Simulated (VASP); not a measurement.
**Geometry relaxation of Se (part 1 of 3)**

The run: geometry relaxation of Se (R-3m, 1 atom in the cell). Method and program: Kohn-Sham DFT of a periodic cell, r2SCAN, VASP PAW PBE potentials, recommended, no spin polarisation (VASP 6.6.1).

The structure derives from an entry of the Crystallography Open Database.

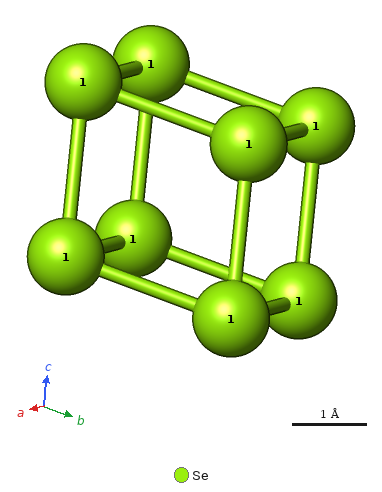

The starting structure (ball-and-stick view of the cell of the calculation, seen slightly off an axis; atoms are numbered from 1 in the order of the input). Near neighbours in the crystal (not all of them lie inside the picture): Se has 6 Se at 2.41 Å.

### INCAR
```
SYSTEM = Se
PREC = Accurate ; ENCUT = 520
EDIFF = 1E-7 ; ISMEAR = 0
SIGMA = 0.1 ; LREAL = .False.
LASPH = .True. ; NELM = 80
ALGO = Normal ; ISIF = 3
LWAVE = .False. ; LCHARG = .False.
METAGGA = R2SCAN ; LMIXTAU = .True.
IBRION = 2 ; NSW = 80
EDIFFG = -0.002 ; PSTRESS = 1875.0
```

### KPOINTS
```
Automatic mesh
0
Gamma
  21 21 21
  0 0 0
```

### POSCAR
```
Se                                      
1.0
    1.9144887029      1.1053306093      0.9621257467
   -1.9144887029      1.1053306093      0.9621257467
    0.0000000000     -2.2106612186      0.9621257467
  Se            
     1
Direct
     0.0000000000000000    0.0000000000000000    0.0000000000000000
```

Hardware: 1 thread of Intel Xeon (Sapphire Rapids), 64 GiB of memory available, shared host.

Launch command:
```bash
cat potpaw_PBE.64/Se/POTCAR > POTCAR
mpirun -np 1 vasp_std > vasp.out
```

### OSZICAR
```
N       E                     dE             d eps       ncg     rms          rms(c)
DAV:   1    -0.758143599900E-01   -0.75814E-01   -0.35022E+03 12929   0.804E+02
DAV:   2    -0.126218209982E+02   -0.12546E+02   -0.12041E+02 17640   0.892E+01
DAV:   3    -0.127386244634E+02   -0.11680E+00   -0.11652E+00 14609   0.961E+00
DAV:   4    -0.127386787094E+02   -0.54246E-04   -0.54245E-04 19460   0.221E-01
DAV:   5    -0.127386787227E+02   -0.13281E-07   -0.13851E-07 14805   0.200E-03    0.933E+00
DAV:   6    -0.114753457118E+02    0.12633E+01   -0.20923E-01 15029   0.492E+00    0.590E+00
DAV:   7    -0.130670303971E+02   -0.15917E+01   -0.26020E-01 14399   0.487E+00    0.747E-01
DAV:   8    -0.117389108490E+02    0.13281E+01   -0.25246E-01 14329   0.508E+00    0.371E-01
DAV:   9    -0.117376846843E+02    0.12262E-02   -0.15586E-03 17619   0.475E-01    0.359E-01
DAV:  10    -0.117425845567E+02   -0.48999E-02   -0.73653E-04 13832   0.297E-01    0.178E-01
DAV:  11    -0.117417246256E+02    0.85993E-03   -0.17128E-03 12614   0.550E-01    0.268E-01
DAV:  12    -0.117434971867E+02   -0.17726E-02   -0.61436E-04 13489   0.250E-01    0.308E-01
DAV:  13    -0.117435110020E+02   -0.13815E-04   -0.58588E-06 19124   0.319E-02    0.294E-01
DAV:  14    -0.117435271472E+02   -0.16145E-04   -0.12213E-05 13902   0.480E-02    0.209E-01
DAV:  15    -0.117435787009E+02   -0.51554E-04   -0.31114E-05 13258   0.799E-02    0.370E-02
DAV:  16    -0.117435821102E+02   -0.34093E-05   -0.43243E-06 16170   0.285E-02    0.152E-02
DAV:  17    -0.117435830296E+02   -0.91945E-06   -0.35715E-06 12838   0.231E-02    0.349E-02
DAV:  18    -0.117435837661E+02   -0.73647E-06   -0.11790E-06 14021   0.140E-02    0.482E-02
DAV:  19    -0.117435847971E+02   -0.10310E-05   -0.47889E-07 14203   0.913E-03    0.231E-02
DAV:  20    -0.117435851421E+02   -0.34505E-06   -0.15781E-07 13510   0.562E-03    0.589E-03
DAV:  21    -0.117435852098E+02   -0.67684E-07   -0.27395E-08  6587   0.211E-03
   1 F= 0.25525544E+01 E0= 0.25533524E+01  d E =0.255255E+01
       N       E                     dE             d eps       ncg     rms          rms(c)
DAV:   1     0.739693604749E+01    0.19141E+02   -0.24411E+02 15946   0.153E+02    0.376E+01
DAV:   2     0.103530518249E+02    0.29561E+01   -0.15494E+00 16058   0.160E+01    0.164E+01
DAV:   3     0.102644858836E+02   -0.88566E-01   -0.61008E-01 13244   0.999E+00    0.181E+00
DAV:   4     0.111587827107E+02    0.89430E+00   -0.21132E-01 17241   0.570E+00    0.174E+00
DAV:   5     0.104128825698E+02   -0.74590E+00   -0.12060E-01 13006   0.341E+00    0.403E-01
DAV:   6     0.103978289933E+02   -0.15054E-01   -0.13360E-03 16317   0.514E-01    0.115E-01
DAV:   7     0.103933292454E+02   -0.44997E-02   -0.53393E-04 14469   0.295E-01    0.822E-02
DAV:   8     0.103932400823E+02   -0.89163E-04   -0.36930E-05 15827   0.794E-02    0.317E-02
DAV:   9     0.103932429009E+02    0.28186E-05   -0.50551E-06 15729   0.281E-02    0.700E-03
DAV:  10     0.103932406124E+02   -0.22884E-05   -0.10817E-06 13279   0.155E-02    0.252E-03
DAV:  11     0.103932405509E+02   -0.61500E-07   -0.75887E-08  8001   0.439E-03
   2 F= 0.16921394E+02 E0= 0.16921911E+02  d E =0.143688E+02
       N       E                     dE             d eps       ncg     rms          rms(c)
DAV:   1    -0.112040021762E+02   -0.21597E+02   -0.10778E+02 14924   0.601E+01    0.190E+01
DAV:   2    -0.128021655838E+02   -0.15982E+01   -0.23671E+00 13993   0.140E+01    0.173E+01
DAV:   3    -0.887171514688E+01    0.39305E+01   -0.46219E-01 13832   0.842E+00    0.625E+00
DAV:   4    -0.124449503809E+02   -0.35732E+01   -0.98369E-01 13517   0.801E+00    0.160E+00
DAV:   5    -0.107486774966E+02    0.16963E+01   -0.47651E-01 13916   0.635E+00    0.131E+00
DAV:   6    -0.106636371842E+02    0.85040E-01   -0.13827E-02 17703   0.116E+00    0.884E-01
DAV:   7    -0.109021120662E+02   -0.23847E+00   -0.12613E-01 12957   0.315E+00    0.468E-01
DAV:   8    -0.109020727154E+02    0.39351E-04   -0.21126E-03 15988   0.561E-01    0.245E-01
DAV:   9    -0.109021086111E+02   -0.35896E-04   -0.33750E-06 17031   0.209E-02    0.248E-01
DAV:  10    -0.109020995090E+02    0.91021E-05   -0.11190E-04 14665   0.810E-02    0.200E-01
DAV:  11    -0.109019699822E+02    0.12953E-03   -0.43207E-04 14259   0.186E-01    0.241E-02
DAV:  12    -0.109019681137E+02    0.18686E-05   -0.37324E-06 17871   0.281E-02    0.182E-02
DAV:  13    -0.109019785246E+02   -0.10411E-04   -0.57703E-06 13587   0.288E-02    0.886E-03
DAV:  14    -0.109019823910E+02   -0.38664E-05   -0.42580E-06 15645   0.226E-02    0.222E-03
DAV:  15    -0.109019828027E+02   -0.41166E-06   -0.21188E-07 15365   0.599E-03    0.268E-03
DAV:  16    -0.109019836866E+02   -0.88395E-06   -0.43343E-07 12985   0.811E-03    0.178E-03
DAV:  17    -0.109019838623E+02   -0.17568E-06   -0.95616E-09  6391   0.126E-03    0.109E-03
DAV:  18    -0.109019838141E+02    0.48183E-07   -0.46240E-09  6356   0.752E-04
   3 F= 0.23160483E+01 E0= 0.23167385E+01  d E =-.236506E+00
       N       E                     dE             d eps       ncg     rms          rms(c)
DAV:   1    -0.107243790638E+02    0.17760E+00   -0.66132E-02 13356   0.189E+00    0.417E-01
DAV:   2    -0.107236977359E+02    0.68133E-03   -0.21605E-03 14952   0.436E-01    0.219E-01
DAV:   3    -0.107232300375E+02    0.46770E-03   -0.16560E-03 12670   0.398E-01    0.553E-02
DAV:   4    -0.107238370212E+02   -0.60698E-03   -0.30700E-04 13181   0.145E-01    0.280E-02
DAV:   5    -0.107238564472E+02   -0.19426E-04   -0.15077E-05 15624   0.481E-02    0.301E-03
DAV:   6    -0.107238583164E+02   -0.18693E-05   -0.34482E-06 13510   0.251E-02    0.176E-03
DAV:   7    -0.107238591526E+02   -0.83617E-06   -0.52192E-07 13181   0.106E-02    0.900E-04
DAV:   8    -0.107238591589E+02   -0.63123E-08   -0.19541E-08  7308   0.153E-03
   4 F= 0.23032244E+01 E0= 0.23039314E+01  d E =-.249330E+00
       N       E                     dE             d eps       ncg     rms          rms(c)
DAV:   1    -0.105801068568E+02    0.14375E+00   -0.40032E-02 13370   0.147E+00    0.326E-01
DAV:   2    -0.105796993803E+02    0.40748E-03   -0.13187E-03 14959   0.342E-01    0.172E-01
DAV:   3    -0.105794144747E+02    0.28491E-03   -0.10262E-03 12719   0.313E-01    0.443E-02
DAV:   4    -0.105797913213E+02   -0.37685E-03   -0.18785E-04 13237   0.114E-01    0.221E-02
DAV:   5    -0.105798039740E+02   -0.12653E-04   -0.88784E-06 15582   0.371E-02    0.260E-03
DAV:   6    -0.105798052187E+02   -0.12447E-05   -0.19507E-06 13608   0.189E-02    0.137E-03
DAV:   7    -0.105798057032E+02   -0.48447E-06   -0.32577E-07 13139   0.842E-03    0.691E-04
DAV:   8    -0.105798057016E+02    0.15663E-08   -0.12088E-08  6636   0.122E-03
   5 F= 0.23001616E+01 E0= 0.23008918E+01  d E =-.252393E+00
       N       E                     dE             d eps       ncg     rms          rms(c)
DAV:   1    -0.105341497901E+02    0.45656E-01   -0.81241E-01 15624   0.602E+00    0.493E-01
DAV:   2    -0.105319849468E+02    0.21648E-02   -0.14124E-02 14994   0.113E+00    0.252E-01
DAV:   3    -0.105325810987E+02   -0.59615E-03   -0.44972E-03 15785   0.716E-01    0.556E-02
DAV:   4    -0.105332048708E+02   -0.62377E-03   -0.74926E-04 14903   0.261E-01    0.335E-02
DAV:   5    -0.105329097153E+02    0.29516E-03   -0.53650E-04 13860   0.211E-01    0.237E-02
DAV:   6    -0.105332591857E+02   -0.34947E-03   -0.21594E-04 13097   0.128E-01    0.311E-03
DAV:   7    -0.105332621686E+02   -0.29829E-05   -0.57353E-06 15575   0.274E-02    0.149E-03
DAV:   8    -0.105332621505E+02    0.18062E-07   -0.78336E-08 13797   0.364E-03
   6 F= 0.22852536E+01 E0= 0.22860458E+01  d E =-.149080E-01
       N       E                     dE             d eps       ncg     rms          rms(c)
DAV:   1    -0.103598461774E+02    0.17342E+00   -0.54617E+00 15883   0.156E+01    0.116E+00
DAV:   2    -0.103432157063E+02    0.16630E-01   -0.92714E-02 14980   0.295E+00    0.648E-01
DAV:   3    -0.103444911371E+02   -0.12754E-02   -0.26374E-02 15876   0.171E+00    0.128E-01
DAV:   4    -0.103492783063E+02   -0.47872E-02   -0.28516E-03 14406   0.548E-01    0.838E-02
DAV:   5    -0.103485964448E+02    0.68186E-03   -0.46199E-04 14525   0.202E-01    0.563E-02
DAV:   6    -0.103493466384E+02   -0.75019E-03   -0.43508E-04 13384   0.189E-01    0.859E-03
DAV:   7    -0.103493670405E+02   -0.20402E-04   -0.30568E-05 14119   0.523E-02    0.270E-03
DAV:   8    -0.103493676884E+02   -0.64788E-06   -0.11711E-06 15883   0.116E-02    0.110E-03
DAV:   9    -0.103493683206E+02   -0.63220E-06   -0.52115E-07 13818   0.616E-03    0.309E-04
DAV:  10    -0.103493683440E+02   -0.23418E-07   -0.29785E-08  6734   0.223E-03
   7 F= 0.22778795E+01 E0= 0.22787166E+01  d E =-.222821E-01
       N       E                     dE             d eps       ncg     rms          rms(c)
DAV:   1    -0.104001501179E+02   -0.50782E-01   -0.30017E-01 14952   0.360E+00    0.274E-01
DAV:   2    -0.103994240913E+02    0.72603E-03   -0.54783E-03 14826   0.713E-01    0.158E-01
DAV:   3    -0.103991706607E+02    0.25343E-03   -0.14871E-03 16121   0.395E-01    0.308E-02
DAV:   4    -0.103994763965E+02   -0.30574E-03   -0.24201E-04 14077   0.162E-01    0.190E-02
DAV:   5    -0.103993863691E+02    0.90027E-04   -0.12580E-04 13601   0.104E-01    0.124E-02
DAV:   6    -0.103994905492E+02   -0.10418E-03   -0.48355E-05 12852   0.629E-02    0.183E-03
DAV:   7    -0.103994913294E+02   -0.78021E-06   -0.15503E-06 15799   0.141E-02    0.936E-04
DAV:   8    -0.103994913128E+02    0.16604E-07   -0.42561E-08  7896   0.240E-03
   8 F= 0.22765188E+01 E0= 0.22772162E+01  d E =-.236428E-01
       N       E                     dE             d eps       ncg     rms          rms(c)
DAV:   1    -0.109342690132E+02   -0.53478E+00   -0.89908E-01 16394   0.663E+00    0.129E+00
DAV:   2    -0.109308189488E+02    0.34501E-02   -0.27563E-02 14931   0.162E+00    0.691E-01
DAV:   3    -0.109247048647E+02    0.61141E-02   -0.16731E-02 13181   0.122E+00    0.192E-01
DAV:   4    -0.109319590719E+02   -0.72542E-02   -0.30723E-03 13874   0.469E-01    0.876E-02
DAV:   5    -0.109319950763E+02   -0.36004E-04   -0.55650E-05 16856   0.110E-01    0.335E-02
DAV:   6    -0.109321153586E+02   -0.12028E-03   -0.61859E-05 14721   0.709E-02    0.453E-03
DAV:   7    -0.109321193040E+02   -0.39454E-05   -0.58595E-06 13272   0.351E-02    0.295E-03
DAV:   8    -0.109321216361E+02   -0.23321E-05   -0.95798E-07 14735   0.124E-02    0.118E-03
DAV:   9    -0.109321216714E+02   -0.35300E-07   -0.31165E-08  7357   0.234E-03
   9 F= 0.23125215E+01 E0= 0.23134317E+01  d E =0.360027E-01
       N       E                     dE             d eps       ncg     rms          rms(c)
DAV:   1    -0.104785356486E+02    0.45359E+00   -0.69142E-01 16513   0.600E+00    0.115E+00
DAV:   2    -0.104756079298E+02    0.29277E-02   -0.19126E-02 14805   0.136E+00    0.601E-01
DAV:   3    -0.104719183993E+02    0.36895E-02   -0.12025E-02 13097   0.105E+00    0.144E-01
DAV:   4    -0.104765806578E+02   -0.46623E-02   -0.24986E-03 13433   0.425E-01    0.685E-02
DAV:   5    -0.104765803233E+02    0.33443E-06   -0.27733E-05 18123   0.731E-02    0.161E-02
DAV:   6    -0.104766426264E+02   -0.62303E-04   -0.24018E-05 14791   0.475E-02    0.391E-03
DAV:   7    -0.104766470335E+02   -0.44071E-05   -0.32846E-06 13615   0.226E-02    0.193E-03
DAV:   8    -0.104766479637E+02   -0.93026E-06   -0.55260E-07 14406   0.815E-03    0.619E-04
DAV:   9    -0.104766480111E+02   -0.47354E-07   -0.25880E-08  6909   0.248E-03
  10 F= 0.22755800E+01 E0= 0.22762362E+01  d E =-.938774E-03
       N       E                     dE             d eps       ncg     rms          rms(c)
DAV:   1    -0.104781749739E+02   -0.15270E-02   -0.67111E-06 16639   0.184E-02    0.363E-03
DAV:   2    -0.104781748543E+02    0.11964E-06   -0.17464E-07 11830   0.421E-03    0.195E-03
DAV:   3    -0.104781746868E+02    0.16745E-06   -0.11027E-07  6930   0.327E-03    0.472E-04
DAV:   4    -0.104781747152E+02   -0.28355E-07   -0.24669E-08  6384   0.142E-03
  11 F= 0.22755800E+01 E0= 0.22762355E+01  d E =-.938824E-03
       N       E                     dE             d eps       ncg     rms          rms(c)
DAV:   1    -0.104765744328E+02    0.16003E-02   -0.10631E-02 15085   0.678E-01    0.531E-02
DAV:   2    -0.104765489309E+02    0.25502E-04   -0.18682E-04 14679   0.132E-01    0.290E-02
DAV:   3    -0.104765431231E+02    0.58078E-05   -0.48549E-05 16324   0.718E-02    0.443E-03
DAV:   4    -0.104765516621E+02   -0.85390E-05   -0.51711E-06 14294   0.250E-02    0.329E-03
DAV:   5    -0.104765464637E+02    0.51985E-05   -0.43033E-06 13587   0.201E-02    0.206E-03
DAV:   6    -0.104765519075E+02   -0.54439E-05   -0.24302E-06 12866   0.147E-02    0.306E-04
DAV:   7    -0.104765519365E+02   -0.28961E-07   -0.74160E-08  7322   0.310E-03
  12 F= 0.22754771E+01 E0= 0.22761116E+01  d E =-.102825E-03
       N       E                     dE             d eps       ncg     rms          rms(c)
DAV:   1    -0.104759833279E+02    0.56858E-03   -0.10869E-03 15078   0.217E-01    0.172E-02
DAV:   2    -0.104759804052E+02    0.29226E-05   -0.19329E-05 14637   0.424E-02    0.929E-03
DAV:   3    -0.104759795819E+02    0.82331E-06   -0.49897E-06 16338   0.230E-02    0.141E-03
DAV:   4    -0.104759805237E+02   -0.94178E-06   -0.56437E-07 14217   0.819E-03    0.105E-03
DAV:   5    -0.104759800625E+02    0.46117E-06   -0.39753E-07 13174   0.605E-03    0.660E-04
DAV:   6    -0.104759805737E+02   -0.51120E-06   -0.21586E-07  9170   0.435E-03    0.835E-05
DAV:   7    -0.104759805783E+02   -0.45062E-08   -0.83958E-09  6503   0.103E-03
  13 F= 0.22754717E+01 E0= 0.22761152E+01  d E =-.108289E-03
       N       E                     dE             d eps       ncg     rms          rms(c)
DAV:   1    -0.104242931015E+02    0.51687E-01   -0.56158E-03 14889   0.550E-01    0.118E-01
DAV:   2    -0.104242426351E+02    0.50466E-04   -0.17619E-04 14833   0.127E-01    0.613E-02
DAV:   3    -0.104242057562E+02    0.36879E-04   -0.14665E-04 12733   0.116E-01    0.176E-02
DAV:   4    -0.104242590717E+02   -0.53315E-04   -0.22852E-05 13286   0.397E-02    0.845E-03
DAV:   5    -0.104242615975E+02   -0.25258E-05   -0.10494E-06 15568   0.119E-02    0.126E-03
DAV:   6    -0.104242619701E+02   -0.37270E-06   -0.19407E-07 12075   0.498E-03    0.554E-04
DAV:   7    -0.104242620064E+02   -0.36262E-07   -0.36400E-08  6454   0.252E-03
  14 F= 0.22757514E+01 E0= 0.22764075E+01  d E =0.279759E-03
       N       E                     dE             d eps       ncg     rms          rms(c)
DAV:   1    -0.104688497828E+02   -0.44588E-01   -0.41517E-03 14833   0.471E-01    0.101E-01
DAV:   2    -0.104688089038E+02    0.40879E-04   -0.13102E-04 14833   0.110E-01    0.528E-02
DAV:   3    -0.104687749820E+02    0.33922E-04   -0.10815E-04 12719   0.995E-02    0.153E-02
DAV:   4    -0.104688141811E+02   -0.39199E-04   -0.16719E-05 13286   0.339E-02    0.733E-03
DAV:   5    -0.104688153890E+02   -0.12079E-05   -0.71256E-07 15512   0.102E-02    0.123E-03
DAV:   6    -0.104688155582E+02   -0.16919E-06   -0.14722E-07  7798   0.436E-03    0.459E-04
DAV:   7    -0.104688155871E+02   -0.28951E-07   -0.31125E-08  6405   0.238E-03
  15 F= 0.22754645E+01 E0= 0.22761093E+01  d E =-.718262E-05
       N       E                     dE             d eps       ncg     rms          rms(c)
DAV:   1    -0.104684419289E+02    0.37363E-03   -0.30163E-07 13391   0.413E-03    0.804E-04
DAV:   2    -0.104684419475E+02   -0.18691E-07   -0.58385E-09  6300   0.829E-04
  16 F= 0.22754645E+01 E0= 0.22761095E+01  d E =-.714986E-05
```

Cost: the r2SCAN cell relaxation behind this took 26 min (wall time) on one MPI rank of Intel Xeon Platinum 8488C (Sapphire Rapids). The machine was shared, so the time is rough.
